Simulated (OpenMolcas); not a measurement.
**Run report: Co²⁺, multiconfigurational calculation**

- system: Co²⁺, among 6 point charges of −1.5 e at 1.75 Å, octahedron (Oh), whose field is part of the energies.
- method: state-averaged CASSCF, active space 7 electrons in the shell 3d, basis ANO-RCC-VDZP, DKH2 scalar Hamiltonian, spin-orbit coupling by RASSI with atomic mean-field integrals (OpenMolcas)

**Input**
```
&GATEWAY
Coord
1

Co 0.0 0.0 0.0
Basis=ANO-RCC-VDZP
Group=XYZ
NoMove
AngMom=0.0 0.0 0.0
AMFI
XField
3 Angstrom 0
1.750000 0.000000 0.000000 -1.500000
0.000000 1.750000 0.000000 -1.500000
0.000000 0.000000 1.750000 -1.500000
&SEWARD
&RASSCF
FileOrb=start.orb
Symmetry=1
Spin=4
nActEl=7 0 0
Inactive=3 6
Ras2=5 0
CIRoot=10 10 1
SDav=10
CIMx=300
Iter=120 100
PrWF=0.3
OrbListing=Nothing
MaxOrb=0
>>> COPY $Project.JobIph JOB001
&RASSCF
FileOrb=start.orb
Symmetry=1
Spin=2
nActEl=7 0 0
Inactive=3 6
Ras2=5 0
CIRoot=40 40 1
SDav=40
CIMx=300
Iter=120 100
PrWF=0.3
OrbListing=Nothing
MaxOrb=0
>>> COPY $Project.JobIph JOB002
&RASSI
NrOfJobIphs=2 10 40
1 2 3 4 5 6 7 8 9 10
1 2 3 4 5 6 7 8 9 10 11 12 13 14 15 16 17 18 19 20 21 22 23 24 25 26 27
28 29 30 31 32 33 34 35 36 37 38 39 40
IphNames
JOB001
JOB002
EJob
SpinOrbit
DIPRint=1.0
SOCoupling=1000.0
Subsets=2
Property=9
'ANGMOM' 1 'ANGMOM' 2 'ANGMOM' 3 'MLTPL  1' 1 'MLTPL  1' 2 'MLTPL  1' 3
'AMFI' 1 'AMFI' 2 'AMFI' 3
SOProperty=3
'ANGMOM' 1 'ANGMOM' 2 'ANGMOM' 3
```

The file start.orb holds starting orbitals from an earlier step. A driver script formed the levels outside the program, from RASSI's spin-orbit matrix and the active-space energies, averaged over the components of each term or state.

Run as:
```bash
OMP_NUM_THREADS=1 MOLCAS_MEM=1689 MOLCAS_PROJECT=a pymolcas a.inp > a.log  # once for each step of the input, in one work folder
```

**Log (extracts)**
```
--- SEWARD ---
Basis set label: CO.ANO-RCC...5S4P2D1F.

      Electronic valence basis set:
      ------------------
      Associated Effective Charge  27.000000 au
      Associated Actual Charge     27.000000 au
      Nuclear Model: Point charge

      Shell  nPrim  nBasis  Cartesian Spherical Contaminant
         s      21       5        X
         p      15       4        X
         d      10       2                 X
         f       6       1                 X
                  Relativistic Douglas-Kroll-Hess integrals:
                    - DKH order of Hamiltonian: 2
                    - DKH order of Properties : 0
                  Atomic mean-field integrals
--- RASSCF ---
Wave function specifications:
      -----------------------------

      Number of closed shell electrons          18
      Number of electrons in active shells       7
      Max number of holes in RAS1 space          0
      Max nr of electrons in RAS3 space          0
      Number of inactive orbitals                9
      Number of active orbitals                  5
      Number of secondary orbitals              20
      Spin quantum number                      1.5
      State symmetry                             1
Orbital specifications:
      -----------------------

      Symmetry species                           1   2
                                                ag  au
      Frozen orbitals                            0   0
      Inactive orbitals                          3   6
      Active orbitals                            5   0
      RAS1 orbitals                              0   0
      RAS2 orbitals                              5   0
      RAS3 orbitals                              0   0
      Secondary orbitals                         7  13
      Deleted orbitals                           0   0
      Number of basis functions                 15  19
      Number of CSFs                            10
      Number of root(s) required                10
      Iter CI   SX   CI       RASSCF       Energy    max ROT     max BLB   max BLB  Level Ln srch  Step   QN
          iter iter root      energy       change     param      element    value   shift minimum  type update
 Nr of preliminary CI iterations:   1
      Total energies have been shifted. Add                -1000.00 au
        1   1    6    0  -396.39106357    0.00E+00  -6.98E-02    6  13 1  2.51E-01*  0.79   0.00    SX    NO
        2   1    6    0  -396.43575272   -4.47E-02*  2.08E-02    4  10 2  1.38E-01*  0.97   0.00    SX    NO
        3   1    5    0  -396.44324660   -7.49E-03* -1.13E-02    8  15 1  4.05E-02*  0.90   0.00    SX    NO
        4   1    5    0  -396.44432061   -1.07E-03*  3.71E-03    6  12 2  1.71E-02*  0.93   0.00    SX    NO
        5   1    5    0  -396.44451602   -1.95E-04*  1.86E-03    6  13 1  7.63E-03*  0.92   0.88    QN   YES
        6   1    4    0  -396.44455796   -4.19E-05* -1.11E-03    6  13 1  2.80E-03*  0.92   1.60    LS   YES
        7   1    4    0  -396.44456481   -6.85E-06*  4.20E-04    7  14 1 -1.31E-03*  0.92   1.00    QN   YES
        8   1    4    0  -396.44456680   -1.99E-06*  8.17E-05    5  12 1 -2.14E-04*  0.92   1.15    QN   YES
        9   1    4    0  -396.44456687   -6.38E-08* -1.08E-05    4  10 2 -7.80E-05   0.92   1.16    QN   YES
       10   1    3    0  -396.44456687   -3.71E-09   2.30E-06    4  10 2 -1.51E-05   0.92   1.17    QN   YES
      Convergence after 10 iterations
       11   1    3    0  -396.44456687   -1.43E-10   2.30E-06    4   7 2  1.36E-06   0.92   1.17    QN   YES
      Natural orbitals and occupation numbers for root  1
      sym 1:   1.108907   1.891093   1.000000   1.891093   1.108907
      Natural orbitals and occupation numbers for root  2
      sym 1:   1.950139   1.950139   1.049861   1.049861   1.000000
      Natural orbitals and occupation numbers for root  3
      sym 1:   1.950477   1.049523   1.000000   1.950477   1.049523
::    RASSCF root number  1 Total energy:  -1396.49039806
::    RASSCF root number  2 Total energy:  -1396.49039806
::    RASSCF root number  3 Total energy:  -1396.49039806
::    RASSCF root number  4 Total energy:  -1396.46344416
::    RASSCF root number  5 Total energy:  -1396.46344416
::    RASSCF root number  6 Total energy:  -1396.46344416
::    RASSCF root number  7 Total energy:  -1396.43075697
::    RASSCF root number  8 Total energy:  -1396.38446170
::    RASSCF root number  9 Total energy:  -1396.38446170
::    RASSCF root number 10 Total energy:  -1396.38446170
--- RASSCF ---
Wave function specifications:
      -----------------------------

      Number of closed shell electrons          18
      Number of electrons in active shells       7
      Max number of holes in RAS1 space          0
      Max nr of electrons in RAS3 space          0
      Number of inactive orbitals                9
      Number of active orbitals                  5
      Number of secondary orbitals              20
      Spin quantum number                      0.5
      State symmetry                             1
Orbital specifications:
      -----------------------

      Symmetry species                           1   2
                                                ag  au
      Frozen orbitals                            0   0
      Inactive orbitals                          3   6
      Active orbitals                            5   0
      RAS1 orbitals                              0   0
      RAS2 orbitals                              5   0
      RAS3 orbitals                              0   0
      Secondary orbitals                         7  13
      Deleted orbitals                           0   0
      Number of basis functions                 15  19
      Number of CSFs                            40
      Number of root(s) required                40
      Iter CI   SX   CI       RASSCF       Energy    max ROT     max BLB   max BLB  Level Ln srch  Step   QN
          iter iter root      energy       change     param      element    value   shift minimum  type update
 Nr of preliminary CI iterations:   1
      Total energies have been shifted. Add                -1000.00 au
        1   1    3    0  -396.32377217    0.00E+00  -4.40E-03    7  14 1 -1.49E-02*  0.92   0.00    SX    NO
        2   1    5    0  -396.32409160   -3.19E-04*  8.99E-04    4  12 2 -1.18E-02*  0.90   0.00    SX    NO
        3   1    5    0  -396.32413261   -4.10E-05*  5.80E-04    6  13 1 -2.00E-03*  0.91   0.00    SX    NO
        4   1    5    0  -396.32413814   -5.52E-06* -1.22E-04    4  12 2 -1.52E-03*  0.90   0.00    SX    NO
        5   1    4    0  -396.32413889   -7.58E-07* -6.46E-05    6  13 1 -2.96E-04*  0.90   0.83    QN   YES
        6   1    4    0  -396.32413901   -1.17E-07*  2.18E-05    6  13 1 -6.32E-05   0.90   1.21    QN   YES
        7   1    3    0  -396.32413902   -6.59E-09  -2.76E-06    7  14 1  7.27E-06   0.90   1.07    QN   YES
      Convergence after  7 iterations
        8   1    3    0  -396.32413902   -1.46E-10  -2.76E-06    7  14 1  3.67E-06   0.90   1.07    QN   YES
      Natural orbitals and occupation numbers for root  1
      sym 1:   1.027020   1.935923   1.931669   1.894539   0.210849
      Natural orbitals and occupation numbers for root  2
      sym 1:   0.210849   1.905497   1.909751   1.946882   1.027020
      Natural orbitals and occupation numbers for root  3
      sym 1:   1.100888   1.126609   1.887052   1.856948   1.028503
::    RASSCF root number  1 Total energy:  -1396.41610326
::    RASSCF root number  2 Total energy:  -1396.41610326
::    RASSCF root number  3 Total energy:  -1396.39802243
::    RASSCF root number  4 Total energy:  -1396.39802243
::    RASSCF root number  5 Total energy:  -1396.39802243
::    RASSCF root number  6 Total energy:  -1396.39557894
::    RASSCF root number  7 Total energy:  -1396.39557894
::    RASSCF root number  8 Total energy:  -1396.39557894
::    RASSCF root number  9 Total energy:  -1396.38158987
::    RASSCF root number 10 Total energy:  -1396.37023609
::    RASSCF root number 11 Total energy:  -1396.37023609
::    RASSCF root number 12 Total energy:  -1396.37023609
::    RASSCF root number 13 Total energy:  -1396.35922755
::    RASSCF root number 14 Total energy:  -1396.35922755
::    RASSCF root number 15 Total energy:  -1396.35922755
::    RASSCF root number 16 Total energy:  -1396.35914298
::    RASSCF root number 17 Total energy:  -1396.35914298
::    RASSCF root number 18 Total energy:  -1396.35914298
::    RASSCF root number 19 Total energy:  -1396.35040205
::    RASSCF root number 20 Total energy:  -1396.35040205
::    RASSCF root number 21 Total energy:  -1396.33619051
::    RASSCF root number 22 Total energy:  -1396.33619051
::    RASSCF root number 23 Total energy:  -1396.33619051
::    RASSCF root number 24 Total energy:  -1396.33545128
::    RASSCF root number 25 Total energy:  -1396.33545128
::    RASSCF root number 26 Total energy:  -1396.33437760
::    RASSCF root number 27 Total energy:  -1396.33437760
::    RASSCF root number 28 Total energy:  -1396.33437760
::    RASSCF root number 29 Total energy:  -1396.27571407
::    RASSCF root number 30 Total energy:  -1396.27571407
--- RASSI ---
SPIN-FREE ENERGIES:
  (Shifted by EMIN (a.u.) =      -1396.4903980555)

 SF State       Relative EMIN(au)   Rel lowest level(eV)    D:o, cm**(-1)      L_eff

     1             0.0000000000        0.0000000000              0.0000         3.0
     2             0.0000000000        0.0000000000              0.0000         3.0
     3             0.0000000000        0.0000000000              0.0000         3.0
     4             0.0269538968        0.7334528963           5915.6966         3.0
     5             0.0269538968        0.7334528963           5915.6966         3.0
     6             0.0269538968        0.7334528963           5915.6966         3.0
     7             0.0596410836        1.6229165625          13089.7048         3.0
    11             0.0742948004        2.0216645101          16305.8239         4.0
    12             0.0742948004        2.0216645101          16305.8239         4.0
    13             0.0923756249        2.5136688089          20274.1062         4.3
    14             0.0923756249        2.5136688089          20274.1062         4.3
    15             0.0923756249        2.5136688089          20274.1062         4.3
    16             0.0948191154        2.5801595718          20810.3904         3.9
    17             0.0948191154        2.5801595718          20810.3904         3.9
    18             0.0948191154        2.5801595718          20810.3904         3.9
    10             0.1059363585        2.8826751696          23250.3432         1.1
     8             0.1059363585        2.8826751696          23250.3432         1.1
     9             0.1059363585        2.8826751696          23250.3432         1.1
    19             0.1088081845        2.9608215359          23880.6362         4.0
    20             0.1201619700        3.2697737774          26372.5041         2.8
    21             0.1201619700        3.2697737774          26372.5041         2.8
    22             0.1201619700        3.2697737774          26372.5041         2.8
    23             0.1311705007        3.5693311577          28788.5973         4.4
    24             0.1311705007        3.5693311577          28788.5973         4.4
    25             0.1311705007        3.5693311577          28788.5973         4.4
    26             0.1312550737        3.5716325075          28807.1589         4.7
    27             0.1312550737        3.5716325075          28807.1589         4.7
    28             0.1312550737        3.5716325075          28807.1589         4.7
    29             0.1399960045        3.8094853513          30725.5715         4.2
    30             0.1399960045        3.8094853513          30725.5715         4.2
    31             0.1542075418        4.1962009822          33844.6434         3.1
    32             0.1542075418        4.1962009822          33844.6434         3.1
    33             0.1542075418        4.1962009822          33844.6434         3.1
    34             0.1549467789        4.2163166480          34006.8872         3.2
    35             0.1549467789        4.2163166480          34006.8872         3.2
    36             0.1560204547        4.2455328551          34242.5318         4.2
    37             0.1560204547        4.2455328551          34242.5318         4.2
    38             0.1560204547        4.2455328551          34242.5318         4.2
    39             0.2146839858        5.8418488584          47117.6886         3.0
    40             0.2146839858        5.8418488584          47117.6886         3.0
Eigenvalues of complex Hamiltonian:
   -----------------------------------
  (Shifted by EMIN (a.u.) =      -1396.4903980555)

 SO State       Relative EMIN(au)   Rel lowest level(eV)    D:o, cm**(-1)     J-value

     1            -0.0031712074        0.0000000000              0.0000         3.5
     2            -0.0031712074        0.0000000000              0.0000         3.5
     3            -0.0015325861        0.0445891578            359.6358         2.7
     4            -0.0015325861        0.0445891578            359.6358         3.6
     5            -0.0015325861        0.0445891578            359.6358         2.9
     6            -0.0015325861        0.0445891578            359.6358         3.3
     7             0.0011765942        0.1183097097            954.2322         2.6
     8             0.0011765942        0.1183097097            954.2322         2.6
     9             0.0011765942        0.1183097097            954.2322         2.5
    10             0.0011765942        0.1183097097            954.2322         2.5
    11             0.0016489435        0.1311629889           1057.9009         2.3
    12             0.0016489435        0.1311629889           1057.9009         2.3
    13             0.0263409830        0.8030676120           6477.1771         2.9
    14             0.0263409830        0.8030676120           6477.1771         2.9
    15             0.0266161531        0.8105553725           6537.5700         2.6
    16             0.0266161531        0.8105553725           6537.5700         2.9
    17             0.0266161531        0.8105553725           6537.5700         2.9
    18             0.0266161531        0.8105553725           6537.5700         2.6
    19             0.0270552145        0.8225028407           6633.9328         2.6
    20             0.0270552145        0.8225028407           6633.9328         2.8
    21             0.0270552145        0.8225028407           6633.9328         2.6
    22             0.0270552145        0.8225028407           6633.9328         2.8
    23             0.0279282426        0.8462591472           6825.5403         2.5
    24             0.0279282426        0.8462591472           6825.5403         2.5
    25             0.0597764029        1.7128917372          13815.4036         2.5
    26             0.0597764029        1.7128917372          13815.4036         2.7
    27             0.0597764029        1.7128917372          13815.4036         2.7
    28             0.0597764029        1.7128917372          13815.4036         2.5
    29             0.0740256383        2.1006331864          16942.7493         3.4
    30             0.0740256383        2.1006331864          16942.7493         3.4
    31             0.0740256383        2.1006331864          16942.7493         3.2
    32             0.0740256383        2.1006331864          16942.7493         3.2
    33             0.0910153974        2.5629480839          20671.5704         3.3
    34             0.0910153974        2.5629480839          20671.5704         3.3
    35             0.0910153974        2.5629480840          20671.5704         3.9
    36             0.0910153974        2.5629480840          20671.5704         3.9
    37             0.0935118042        2.6308787734          21219.4683         3.5
    38             0.0935118042        2.6308787734          21219.4683         3.5
    39             0.0948406149        2.6670375543          21511.1086         3.3
    40             0.0948406149        2.6670375543          21511.1086         3.3
    41             0.0948406149        2.6670375544          21511.1086         3.0
Weights of the five most important spin-orbit-free states for each spin-orbit state.

 SO State  Total energy (au)           Spin-free states, spin, and weights
 -------------------------------------------------------------------------------------------------------
    1        -0.003171       3 1.5  0.3322    1 1.5  0.3322    2 1.5  0.3322   19 0.5  0.0008    6 1.5  0.0008
    2        -0.003171       3 1.5  0.3322    1 1.5  0.3322    2 1.5  0.3322   19 0.5  0.0008    6 1.5  0.0008
    3        -0.001533       3 1.5  0.5634    2 1.5  0.2896    1 1.5  0.1374    6 1.5  0.0030    4 1.5  0.0029
    4        -0.001533       1 1.5  0.5506    2 1.5  0.3053    3 1.5  0.1344    5 1.5  0.0031    4 1.5  0.0027
    5        -0.001533       2 1.5  0.4060    3 1.5  0.4010    1 1.5  0.1833    4 1.5  0.0030    6 1.5  0.0029
    6        -0.001533       1 1.5  0.4491    2 1.5  0.3195    3 1.5  0.2217    5 1.5  0.0030    4 1.5  0.0028
    7         0.001177       3 1.5  0.4658    2 1.5  0.4043    1 1.5  0.1119    5 1.5  0.0070    4 1.5  0.0046
    8         0.001177       2 1.5  0.4430    3 1.5  0.3739    1 1.5  0.1651    5 1.5  0.0074    6 1.5  0.0054
    9         0.001177       1 1.5  0.5459    2 1.5  0.2491    3 1.5  0.1870    6 1.5  0.0067    4 1.5  0.0062
   10         0.001177       1 1.5  0.4865    3 1.5  0.2825    2 1.5  0.2130    4 1.5  0.0074    6 1.5  0.0048
   11         0.001649       1 1.5  0.3323    3 1.5  0.3323    2 1.5  0.3323    5 1.5  0.0009    6 1.5  0.0009
   12         0.001649       3 1.5  0.3323    1 1.5  0.3323    2 1.5  0.3323    4 1.5  0.0009    5 1.5  0.0009
```

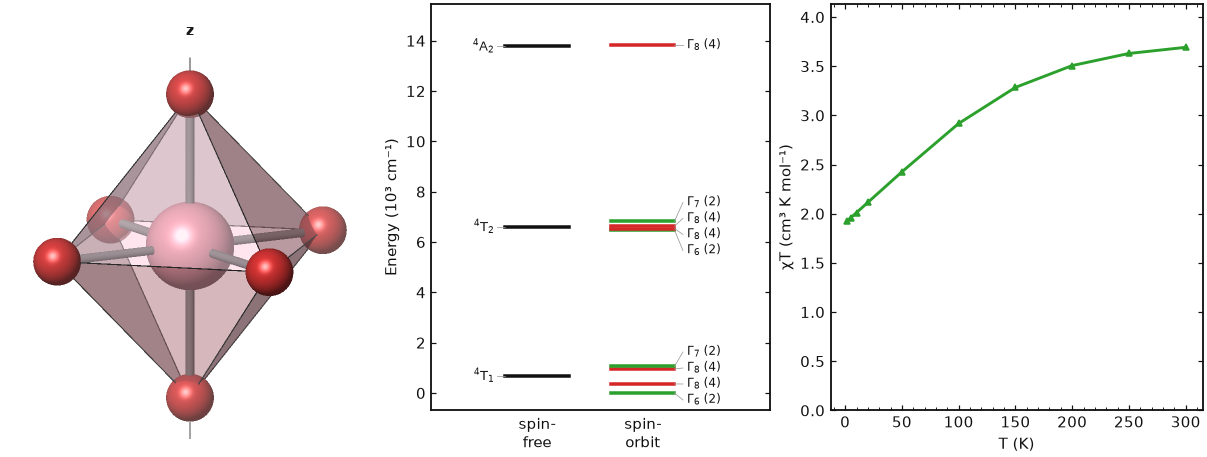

Figure 1. Co²⁺ (3d⁷) among 6 point charges of −1.5 e at 1.75 Å, arranged as: octahedron (Oh), with its levels and susceptibility. Labels give the representation in O, Td, D4 or D3 as the site allows (double group for half-integer spin) where it could be assigned and, in brackets, the degeneracy; spin-free states, where drawn, share the zero of the spin-orbit levels. Powder susceptibility by Van Vleck's formula. The ground level is Γ₆, a Kramers doublet, 100 % from states of spin multiplicity 4. Its principal g values are 4.51, 4.51 and 4.51, isotropic. The next level lies at 360 cm⁻¹ (Γ₈). The lowest spin-free state is ⁴T₁, from the free-ion F term; of the same spin there follow at 5,920 cm⁻¹ (⁴T₂) and 13,100 cm⁻¹ (⁴A₂) above it. χT is 1.93 cm³ K mol⁻¹ at 2 K and 3.69 at 300 K, an effective moment of 5.43 μB.

**Results in brief**

```tsv
quantity	value
outcome	converged
energy of the lowest spin-free term	−1396.49040 hartree
energy of the lowest spin-orbit level	−1396.49357 hartree
largest spread among components of a term	0.0 cm⁻¹
hardware	1 thread of Arm Neoverse V1, 24 GiB of memory available, shared host
wall time	9.9 s
```

**Remarks**

Without dynamic correlation the splittings between terms come out too large, often by 20 to 50 %. Limits: point charges lack covalency, field too small at true ligand charges; small active space favours high spin, ground spin may be wrong.
